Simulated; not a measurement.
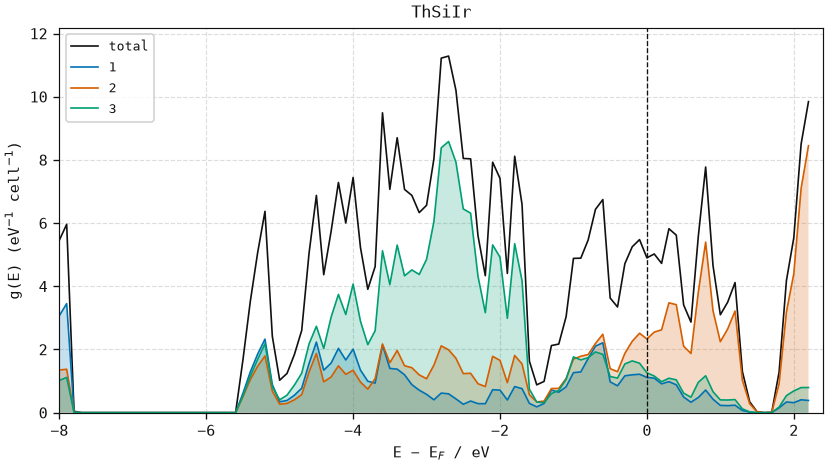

Density of states. Energies are counted from the Fermi level. The partial curves are projected on Löwdin-orthogonalised atomic shells.

The material is ThSiIr, space group I4_1md, 6 atoms in the cell, ThSiIr type.

Method: DFT PBE+U by linear response, scalar-relativistic, plane waves, PAW, no spin polarisation, 8×8×8 k mesh, 420 eV cutoff.

### Assign each number in the legend. The candidates: Ir, Si, Th.

1 is Si; 2 is Th; 3 is Ir.

### Metal or insulator, and how many states lie at the Fermi level?

It is a metal. The density of states at the Fermi level is about 5.1 per eV and cell (mean within 0.25 eV), or 0.85 per atom.

Spin-orbit coupling is left out, which matters for Th and Ir.

Time and hardware: the run behind this (6 atoms in its input) took 1.8 min of wall time on 8 threads of Arm Neoverse V2, with a peak memory of 2.1 GiB. The host was shared, so the time is rough. The program was a development build.
